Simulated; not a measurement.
# C2H8BNO: a spread of methods and bases

How do the results and run time of C2H8BNO respond when the settings are drawn wide?

Program: an electronic-structure code, Gaussian basis. Level of theory: the settings change from run to run. These are calculated values, not measurements.

## 1. The geometry

The geometry comes from an earlier relaxation with PBE0-D4 in a triple-zeta def2 set; it is a stationary point, not always the lowest conformer.

13 atoms, charge 0, spin multiplicity 1.

Atoms are counted from 1 here; the program's logs count them from 0.

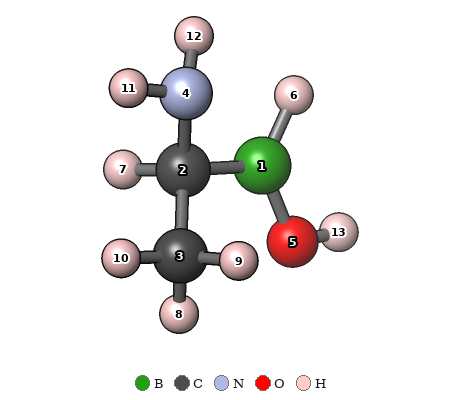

The geometry (boron green, carbon dark grey, nitrogen light blue, oxygen red, hydrogen pink); atoms are numbered from 1 in the order of the file.

## 2. B3LYP5/ANO-RCC-VTZP

Options: atoms shaken by 0.08 Å, the search for lower states set to light.

Contents of in.yaml:

```yaml
crystal:
  periodic: [false, false, false]
  atoms:
    - {symbol: B, position_ang: [0.239186, 0.951629, 0.823834]}
    - {symbol: C, position_ang: [-0.281637, -0.315933, 0.193931]}
    - {symbol: C, position_ang: [-0.303560, -0.140594, -1.373573]}
    - {symbol: N, position_ang: [0.356894, -1.596071, 0.558332]}
    - {symbol: O, position_ang: [0.091969, 2.164315, 0.241263]}
    - {symbol: H, position_ang: [0.978822, 0.787724, 1.841408]}
    - {symbol: H, position_ang: [-1.338466, -0.282580, 0.477894]}
    - {symbol: H, position_ang: [-0.801389, 0.837225, -1.669745]}
    - {symbol: H, position_ang: [0.572468, -0.199360, -1.687739]}
    - {symbol: H, position_ang: [-0.827154, -1.122954, -1.800570]}
    - {symbol: H, position_ang: [-0.145052, -2.426068, 0.060525]}
    - {symbol: H, position_ang: [0.482787, -1.532369, 1.530382]}
    - {symbol: H, position_ang: [0.622846, 2.965623, 0.868993]}
basis:
  gaussian: {orbitals: ANO-RCC-VTZP}
hamiltonian: {xc: {name: B3LYP5}}
scf: {lower_state_search: light}
output: {forces: true}
```

Launch:

```
$ dft run in.yaml --threads 4 --pin off --events-out ev --progress --plain --max-ram 10444MiB
```

The log of the run (excerpt; [...] marks lines left out):

```text
Functional definition: B3LYP5
  name "B3LYP5"
  cite "Stephens, Devlin, Chabalowski & Frisch, J. Phys. Chem. 98, 11623 (1994) doi:10.1021/j100096a001"
  cite "Becke, Phys. Rev. A 38, 3098 (1988) doi:10.1103/PhysRevA.38.3098"
  cite "Lee, Yang & Parr, Phys. Rev. B 37, 785 (1988) doi:10.1103/PhysRevB.37.785"
  cite "Vosko, Wilk & Nusair, Can. J. Phys. 58, 1200 (1980) doi:10.1139/p80-159"
[...]
1615 factors; their error is unknown
[...]
mean field -6419.56304603 eV, -235.9145906053 hartree, gradient 2.5e-5 eV, S^2 0.000000; 0 other end points of the search recorded, 0 dependent functions left out
[...]
reference -6419.56338554 eV, -235.9146030823 hartree; 20, 20 occupied and 242, 242 virtual orbitals, 1615 factors
Total energy: -6419.56338554 eV, -235.9146030823 hartree
Relativity: scalar
Atom 0 at     0.239186     0.951629     0.823834 Å, force     2.538871     0.094219     1.833850 eV/Å
Atom 1 at    -0.281637    -0.315933     0.193931 Å, force    -1.128546    -0.667303    -2.431569 eV/Å
Atom 2 at    -0.303560    -0.140594    -1.373573 Å, force    -8.707003    -1.191114     2.616747 eV/Å
Atom 3 at     0.356894    -1.596071     0.558332 Å, force    -1.009793     0.047675    -2.986513 eV/Å
Atom 4 at     0.091969     2.164315     0.241263 Å, force     2.202302     3.790979     2.977027 eV/Å
Atom 5 at     0.978822     0.787724     1.841408 Å, force    -0.835663     0.549540    -0.667088 eV/Å
Atom 6 at    -1.338466    -0.282580     0.477894 Å, force    -0.533036    -0.189751     0.183491 eV/Å
Atom 7 at    -0.801389     0.837225    -1.669745 Å, force     0.435295    -1.521241     0.168391 eV/Å
Atom 8 at     0.572468    -0.199360    -1.687739 Å, force     7.794755    -0.133089    -2.877466 eV/Å
Atom 9 at    -0.827154    -1.122954    -1.800570 Å, force     0.569353     2.264669     0.517600 eV/Å
Atom 10 at    -0.145052    -2.426068     0.060525 Å, force     1.169578     1.886255     2.156546 eV/Å
Atom 11 at     0.482787    -1.532369     1.530382 Å, force    -0.009291    -1.325719     1.372044 eV/Å
Atom 12 at     0.622846     2.965623     0.868993 Å, force    -2.486821    -3.605121    -2.863060 eV/Å
Dipole moment:    -0.090863     0.186402     0.230753 e Å
```

Wall time 9.5 s (4 threads of Arm Neoverse V2, shared host); peak memory 1 GiB.

Largest force 9.169 eV/Å, dipole 1.49 D.

## 3. revPBE/ANO-RCC-VTZP

Set apart from the defaults: D4 dispersion, the search for lower states set to light.

Contents of in.yaml:

```yaml
crystal:
  periodic: [false, false, false]
  atoms:
    - {symbol: B, position_ang: [0.384394, 0.926923, 0.838371]}
    - {symbol: C, position_ang: [-0.281922, -0.310698, 0.135348]}
    - {symbol: C, position_ang: [-0.357797, -0.189753, -1.379550]}
    - {symbol: N, position_ang: [0.413947, -1.542262, 0.503391]}
    - {symbol: O, position_ang: [0.261702, 2.152264, 0.277174]}
    - {symbol: H, position_ang: [0.959295, 0.810613, 1.893545]}
    - {symbol: H, position_ang: [-1.327460, -0.290978, 0.514432]}
    - {symbol: H, position_ang: [-0.864692, 0.730572, -1.674953]}
    - {symbol: H, position_ang: [0.645166, -0.186736, -1.812252]}
    - {symbol: H, position_ang: [-0.904665, -1.032548, -1.813855]}
    - {symbol: H, position_ang: [-0.120944, -2.357460, 0.228564]}
    - {symbol: H, position_ang: [0.553564, -1.596101, 1.504512]}
    - {symbol: H, position_ang: [0.660011, 2.851365, 0.799975]}
basis:
  gaussian: {orbitals: ANO-RCC-VTZP}
hamiltonian: {xc: {name: revPBE}, dispersion: d4}
scf: {lower_state_search: light}
```

Same command.

The log of the run:

```text
Functional definition: revPBE
  name "revPBE"
  cite "Zhang & Yang, Phys. Rev. Lett. 80, 890 (1998) doi:10.1103/PhysRevLett.80.890"
  cite "Perdew, Burke & Ernzerhof, Phys. Rev. Lett. 77, 3865 (1996) doi:10.1103/PhysRevLett.77.3865"
  parameter kappa = 1.245
  parameter beta = 0.06672455060314922
  exchange = pbe_x(kappa = kappa, mu = beta*pi^2/3)
  correlation = pbe_c(beta = beta)
1615 factors; their error is unknown
mean field evaluation 1: about -6405.8782 eV, gradient 9.2e1 eV
mean field evaluation 2: about -6312.4136 eV, gradient 1.9e2 eV
mean field evaluation 4: about -6422.3985 eV, gradient 1.9e1 eV
mean field evaluation 8: about -6423.1017 eV, gradient 2.2e-1 eV
mean field evaluation 16: about -6423.0586 eV, gradient 6.1e-4 eV
mean field -6423.05859877 eV, -236.0430497994 hartree, gradient 6.5e-5 eV, S^2 0.000000; 0 other end points of the search recorded, 0 dependent functions left out
reference -6423.05869561 eV, -236.0430533582 hartree; 20, 20 occupied and 242, 242 virtual orbitals, 1615 factors
Total energy: -6423.82249256 eV, -236.0711223784 hartree
Relativity: scalar
```

Wall time 4.1 s (4 threads of Arm Neoverse V2, shared host); peak memory 0.46 GiB.

## 4. B97/aug-cc-pVTZ

This run has charge +1, multiplicity 2, atoms shaken by 0.03 Å.

Contents of in.yaml:

```yaml
crystal:
  periodic: [false, false, false]
  atoms:
    - {symbol: B, position_ang: [0.376986, 0.911841, 0.838092]}
    - {symbol: C, position_ang: [-0.269737, -0.281151, 0.131194]}
    - {symbol: C, position_ang: [-0.307053, -0.169236, -1.424659]}
    - {symbol: N, position_ang: [0.371508, -1.575105, 0.561068]}
    - {symbol: O, position_ang: [0.304414, 2.118019, 0.325707]}
    - {symbol: H, position_ang: [0.962553, 0.812008, 1.846010]}
    - {symbol: H, position_ang: [-1.336353, -0.277819, 0.528543]}
    - {symbol: H, position_ang: [-0.830587, 0.768772, -1.653147]}
    - {symbol: H, position_ang: [0.718056, -0.146768, -1.814821]}
    - {symbol: H, position_ang: [-0.872208, -0.999289, -1.817701]}
    - {symbol: H, position_ang: [-0.085094, -2.379113, 0.250941]}
    - {symbol: H, position_ang: [0.526972, -1.582792, 1.497214]}
    - {symbol: H, position_ang: [0.681483, 2.822961, 0.782021]}
basis:
  gaussian: {orbitals: aug-cc-pVTZ}
total_charge: 1
magnetization: {spin_polarized: true, initial_magnetization: 1}
hamiltonian: {xc: {name: B97}}
```

Same command.

The log of the run (excerpt; [...] marks lines left out):

```text
Functional definition: B97
  name "B97"
  cite "Becke, J. Chem. Phys. 107, 8554 (1997) doi:10.1063/1.475007"
[...]
      + integral(e_c_pw_opposite_spin*poly(b97_u_opposite, cos0, cos1, cos2))
1565 factors; their error is unknown
[...]
mean field -6410.23137356 eV, -235.5716579674 hartree, gradient 1.7e-5 eV, S^2 0.754698; 2 other end points of the search recorded, 0 dependent functions left out
reference -6410.23140681 eV, -235.5716591895 hartree; 20, 19 occupied and 394, 395 virtual orbitals, 1565 factors
Total energy: -6410.23140681 eV, -235.5716591895 hartree
```

It took 30 s on 4 threads of Arm Neoverse V2, shared host; peak memory 2.1 GiB.

⟨S²⟩ 0.755.

## 5. PBE0/STO-3G

Options: density fitting with def2-universal-jkfit.

Contents of in.yaml:

```yaml
crystal:
  periodic: [false, false, false]
  atoms:
    - {symbol: B, position_ang: [0.384394, 0.926923, 0.838371]}
    - {symbol: C, position_ang: [-0.281922, -0.310698, 0.135348]}
    - {symbol: C, position_ang: [-0.357797, -0.189753, -1.379550]}
    - {symbol: N, position_ang: [0.413947, -1.542262, 0.503391]}
    - {symbol: O, position_ang: [0.261702, 2.152264, 0.277174]}
    - {symbol: H, position_ang: [0.959295, 0.810613, 1.893545]}
    - {symbol: H, position_ang: [-1.327460, -0.290978, 0.514432]}
    - {symbol: H, position_ang: [-0.864692, 0.730572, -1.674953]}
    - {symbol: H, position_ang: [0.645166, -0.186736, -1.812252]}
    - {symbol: H, position_ang: [-0.904665, -1.032548, -1.813855]}
    - {symbol: H, position_ang: [-0.120944, -2.357460, 0.228564]}
    - {symbol: H, position_ang: [0.553564, -1.596101, 1.504512]}
    - {symbol: H, position_ang: [0.660011, 2.851365, 0.799975]}
basis:
  gaussian: {orbitals: STO-3G, fitting: {mean_field: def2-universal-jkfit}}
hamiltonian: {xc: {name: PBE0}}
output: {forces: true}
```

Launched as before.

The log of the run (excerpt; [...] marks lines left out):

```text
Functional definition: PBE0
  name "PBE0"
  cite "Adamo & Barone, J. Chem. Phys. 110, 6158 (1999) doi:10.1063/1.478522"
  cite "Perdew, Burke & Ernzerhof, Phys. Rev. Lett. 77, 3865 (1996) doi:10.1103/PhysRevLett.77.3865"
  parent pbe
[...]
523 factors; integrals over basis functions are off by at most 5.1e-3 eV
[...]
mean field -6329.31950684 eV, -232.5982017095 hartree, gradient 2.2e-5 eV, S^2 0.000000; 0 other end points of the search recorded, 0 dependent functions left out
[...]
reference -6329.31952613 eV, -232.5982024184 hartree; 20, 20 occupied and 13, 13 virtual orbitals, 523 factors
Total energy: -6329.31952613 eV, -232.5982024184 hartree
Atom 0 at     0.384394     0.926923     0.838371 Å, force     0.907274     1.043270     1.040993 eV/Å
Atom 1 at    -0.281922    -0.310698     0.135348 Å, force    -0.699866     0.554443     0.692851 eV/Å
[...]
Atom 3 at     0.413947    -1.542262     0.503391 Å, force     1.787686     0.325497    -1.185142 eV/Å
Atom 4 at     0.261702     2.152264     0.277174 Å, force    -1.490002    -2.564885    -1.958707 eV/Å
Atom 5 at     0.959295     0.810613     1.893545 Å, force    -0.428153    -0.014823    -0.700735 eV/Å
Atom 6 at    -1.327460    -0.290978     0.514432 Å, force    -0.346864    -0.105634    -0.004374 eV/Å
Atom 7 at    -0.864692     0.730572    -1.674953 Å, force    -0.102184     0.228745    -0.028289 eV/Å
Atom 8 at     0.645166    -0.186736    -1.812252 Å, force     0.168828     0.013706    -0.096768 eV/Å
Atom 9 at    -0.904665    -1.032548    -1.813855 Å, force    -0.094317    -0.145594    -0.066204 eV/Å
Atom 10 at    -0.120944    -2.357460     0.228564 Å, force    -1.088826    -1.288421    -0.381025 eV/Å
Atom 11 at     0.553564    -1.596101     1.504512 Å, force     0.016021    -0.011869     1.676214 eV/Å
Atom 12 at     0.660011     2.851365     0.799975 Å, force     1.368215     2.022701     1.864162 eV/Å
Dipole moment:    -0.147417     0.277521     0.273633 e Å
```

Wall time 0.4 s (4 threads of Arm Neoverse V2, shared host).

Largest force 3.555 eV/Å, dipole 2.00 D.

## 6. B2PLYP/STO-3G

This run has relativity set to scalar, the search for lower states set to off.

in.yaml: that of step 5 with these lines changed.

```diff
@@ -17,4 +17,5 @@
 basis:
-  gaussian: {orbitals: STO-3G, fitting: {mean_field: def2-universal-jkfit}}
-hamiltonian: {xc: {name: PBE0}}
+  gaussian: {orbitals: STO-3G}
+hamiltonian: {xc: {name: B2PLYP}, pseudopotentials: {relativity: scalar}}
+scf: {lower_state_search: off}
 output: {forces: true}
```

Same command.

The log of the run (excerpt; [...] marks lines left out):

```text
Functional definition: B2PLYP
  name "B2PLYP"
  cite "Grimme, J. Chem. Phys. 124, 034108 (2006) doi:10.1063/1.2148954"
  cite "Becke, Phys. Rev. A 38, 3098 (1988) doi:10.1103/PhysRevA.38.3098"
  cite "Lee, Yang & Parr, Phys. Rev. B 37, 785 (1988) doi:10.1103/PhysRevB.37.785"
[...]
461 factors; integrals over basis functions are off by at most 7.4e-5 eV
[...]
mean field -6325.73461546 eV, -232.4664593814 hartree, gradient 6.9e-7 eV, S^2 0.000000; 0 other end points of the search recorded, 0 dependent functions left out
5 core orbitals not correlated: weight in the atoms' cores, before any rotation towards them, 1.000 or more for the frozen orbitals, at most 0.000 for the correlated occupied ones
reference -6325.73474403 eV, -232.4664641061 hartree; 15, 15 occupied and 13, 13 virtual orbitals, 461 factors
second order -7.88951438 eV of doubles, -0.00000000 eV of singles
[...]
Atom 4 at     0.261702     2.152264     0.277174 Å, force    -1.513189    -2.537052    -2.008036 eV/Å
Atom 5 at     0.959295     0.810613     1.893545 Å, force    -0.439458    -0.001630    -0.721565 eV/Å
Atom 6 at    -1.327460    -0.290978     0.514432 Å, force    -0.383907    -0.145610     0.013192 eV/Å
Atom 7 at    -0.864692     0.730572    -1.674953 Å, force    -0.147373     0.308803    -0.068294 eV/Å
Atom 8 at     0.645166    -0.186736    -1.812252 Å, force     0.254948     0.017780    -0.153722 eV/Å
Atom 9 at    -0.904665    -1.032548    -1.813855 Å, force    -0.140846    -0.214244    -0.116429 eV/Å
Atom 10 at    -0.120944    -2.357460     0.228564 Å, force    -1.146763    -1.373586    -0.374729 eV/Å
Atom 11 at     0.553564    -1.596101     1.504512 Å, force    -0.003821    -0.049492     1.776210 eV/Å
Atom 12 at     0.660011     2.851365     0.799975 Å, force     1.388432     2.055508     1.887109 eV/Å
Dipole moment:    -0.141140     0.289144     0.271118 e Å
Checks for a lower state left out: starts, cluster_reference, orbital_swaps, neighbouring_geometries, increment
```

Run time: 1.1 s. Hardware: 4 threads of Arm Neoverse V2, shared host.

Largest force 3.572 eV/Å, dipole 2.02 D.

## 7. HSE06/6-31++G**

Set apart from the defaults: coordinates scaled by 0.92, D3(BJ) with three-body dispersion.

Contents of in.yaml:

```yaml
crystal:
  periodic: [false, false, false]
  atoms:
    - {symbol: B, position_ang: [0.353643, 0.852769, 0.771301]}
    - {symbol: C, position_ang: [-0.259368, -0.285842, 0.124520]}
    - {symbol: C, position_ang: [-0.329173, -0.174573, -1.269186]}
    - {symbol: N, position_ang: [0.380831, -1.418881, 0.463119]}
    - {symbol: O, position_ang: [0.240766, 1.980083, 0.255001]}
    - {symbol: H, position_ang: [0.882552, 0.745764, 1.742061]}
    - {symbol: H, position_ang: [-1.221263, -0.267700, 0.473277]}
    - {symbol: H, position_ang: [-0.795517, 0.672126, -1.540957]}
    - {symbol: H, position_ang: [0.593553, -0.171797, -1.667272]}
    - {symbol: H, position_ang: [-0.832292, -0.949944, -1.668747]}
    - {symbol: H, position_ang: [-0.111269, -2.168863, 0.210279]}
    - {symbol: H, position_ang: [0.509279, -1.468413, 1.384151]}
    - {symbol: H, position_ang: [0.607210, 2.623256, 0.735977]}
basis:
  gaussian: {orbitals: "6-31++G**"}
hamiltonian: {xc: {name: HSE06}, dispersion: d3bjatm}
output: {forces: true}
```

The command is unchanged.

The log of the run (excerpt; [...] marks lines left out):

```text
Functional definition: HSE06
  name "HSE06"
  cite "Heyd, Scuseria & Ernzerhof, J. Chem. Phys. 118, 8207 (2003) doi:10.1063/1.1564060"
  cite "Krukau, Vydrov, Izmaylov & Scuseria, J. Chem. Phys. 125, 224106 (2006) doi:10.1063/1.2404663"
  cite "Heyd & Scuseria, J. Chem. Phys. 120, 7274 (2004) doi:10.1063/1.1668634"
  cite "Ernzerhof & Perdew, J. Chem. Phys. 109, 3313 (1998) doi:10.1063/1.476928"
  cite "Perdew, Burke & Ernzerhof, Phys. Rev. Lett. 77, 3865 (1996) doi:10.1103/PhysRevLett.77.3865"
  parent pbe
[...]
  # The whole range is PBE's own exchange, as in plane waves. The composition of these papers is wPBEh.
[...]
1284 factors; integrals over basis functions are off by at most 1.3e-3 eV
146 factors; integrals over basis functions are off by at most 4.8e-7 eV
[...]
Atom 3 at     0.380831    -1.418881     0.463119 Å, force     3.760106    -0.827427    -1.422551 eV/Å
Atom 4 at     0.240766     1.980083     0.255001 Å, force    -2.586276     2.632063    -5.403138 eV/Å
Atom 5 at     0.882552     0.745764     1.742061 Å, force     1.423877    -0.314373     2.638257 eV/Å
Atom 6 at    -1.221263    -0.267700     0.473277 Å, force    -3.562083     0.208710     1.372528 eV/Å
Atom 7 at    -0.795517     0.672126    -1.540957 Å, force    -1.854081     3.316395    -1.279980 eV/Å
Atom 8 at     0.593553    -0.171797    -1.667272 Å, force     3.622651     0.019948    -1.691368 eV/Å
Atom 9 at    -0.832292    -0.949944    -1.668747 Å, force    -1.958109    -3.006170    -1.716896 eV/Å
Atom 10 at    -0.111269    -2.168863     0.210279 Å, force    -2.248259    -4.184523    -1.444992 eV/Å
Atom 11 at     0.509279    -1.468413     1.384151 Å, force     1.053384    -0.472465     4.817374 eV/Å
Atom 12 at     0.607210     2.623256     0.735977 Å, force     2.203796     4.314400     2.761953 eV/Å
Dipole moment:    -0.145093     0.190581     0.297359 e Å
```

Wall time 2.2 s (4 threads of Arm Neoverse V2, shared host); peak memory 0.34 GiB.

Largest force 6.543 eV/Å, dipole 1.83 D.

## 8. wB97X/6-31++G**

This run has multiplicity 3, high accuracy.

Contents of in.yaml:

```yaml
crystal:
  periodic: [false, false, false]
  atoms:
    - {symbol: B, position_ang: [0.384394, 0.926923, 0.838371]}
    - {symbol: C, position_ang: [-0.281922, -0.310698, 0.135348]}
    - {symbol: C, position_ang: [-0.357797, -0.189753, -1.379550]}
    - {symbol: N, position_ang: [0.413947, -1.542262, 0.503391]}
    - {symbol: O, position_ang: [0.261702, 2.152264, 0.277174]}
    - {symbol: H, position_ang: [0.959295, 0.810613, 1.893545]}
    - {symbol: H, position_ang: [-1.327460, -0.290978, 0.514432]}
    - {symbol: H, position_ang: [-0.864692, 0.730572, -1.674953]}
    - {symbol: H, position_ang: [0.645166, -0.186736, -1.812252]}
    - {symbol: H, position_ang: [-0.904665, -1.032548, -1.813855]}
    - {symbol: H, position_ang: [-0.120944, -2.357460, 0.228564]}
    - {symbol: H, position_ang: [0.553564, -1.596101, 1.504512]}
    - {symbol: H, position_ang: [0.660011, 2.851365, 0.799975]}
basis:
  gaussian: {orbitals: "6-31++G**"}
magnetization: {spin_polarized: true, initial_magnetization: 2}
hamiltonian: {xc: {name: wB97X}}
accuracy: high
output: {forces: true}
```

The command is unchanged.

The log of the run (excerpt; [...] marks lines left out):

```text
Functional definition: wB97X
  name "wB97X"
  cite "Chai & Head-Gordon, J. Chem. Phys. 128, 084106 (2008) doi:10.1063/1.2834918"
  cite "Becke, J. Chem. Phys. 107, 8554 (1997) doi:10.1063/1.475007"
[...]
  # The coefficients of nought are those of the uniform gas.
[...]
      + exact_x_lr(omega)
[...]
      + integral(e_c_pw_opposite_spin*poly(b97_u_opposite, 1, cos1, cos2, cos3, cos4))
3200 factors; integrals over basis functions are off by at most 3.4e-9 eV
550 factors; integrals over basis functions are off by at most 2.6e-9 eV
[...]
mean field -6412.14896275 eV, -235.6421280702 hartree, gradient 5.2e-8 eV, S^2 2.007817; 6 other end points of the search recorded, 0 dependent functions left out
[...]
reference -6412.14896089 eV, -235.6421280021 hartree; 21, 19 occupied and 122, 124 virtual orbitals, 3200 factors
Total energy: -6412.14896089 eV, -235.6421280021 hartree
[...]
Atom 3 at     0.413947    -1.542262     0.503391 Å, force    -2.695747     1.813095     0.549198 eV/Å
Atom 4 at     0.261702     2.152264     0.277174 Å, force    -0.586618     2.142864    -1.153490 eV/Å
Atom 5 at     0.959295     0.810613     1.893545 Å, force    -0.179759    -0.606909     0.241332 eV/Å
Atom 6 at    -1.327460    -0.290978     0.514432 Å, force    -0.388739    -0.308782     0.744475 eV/Å
Atom 7 at    -0.864692     0.730572    -1.674953 Å, force    -0.000755     0.045883     0.100484 eV/Å
Atom 8 at     0.645166    -0.186736    -1.812252 Å, force     0.088359     0.078144     0.081637 eV/Å
Atom 9 at    -0.904665    -1.032548    -1.813855 Å, force    -0.149007    -0.189430    -0.085155 eV/Å
Atom 10 at    -0.120944    -2.357460     0.228564 Å, force     0.460826    -0.730866    -0.963102 eV/Å
Atom 11 at     0.553564    -1.596101     1.504512 Å, force     0.482896     0.211446     0.335355 eV/Å
Atom 12 at     0.660011     2.851365     0.799975 Å, force    -0.008078    -0.108949    -0.160136 eV/Å
Dipole moment:    -0.279017    -0.713682     0.065894 e Å
```

Run time: 1.8 min. Hardware: 4 threads of Arm Neoverse V2, shared host; peak memory 1.6 GiB.

Largest force 3.295 eV/Å, dipole 3.69 D, ⟨S²⟩ 2.008.

(Part 1 of 2 ends here.)
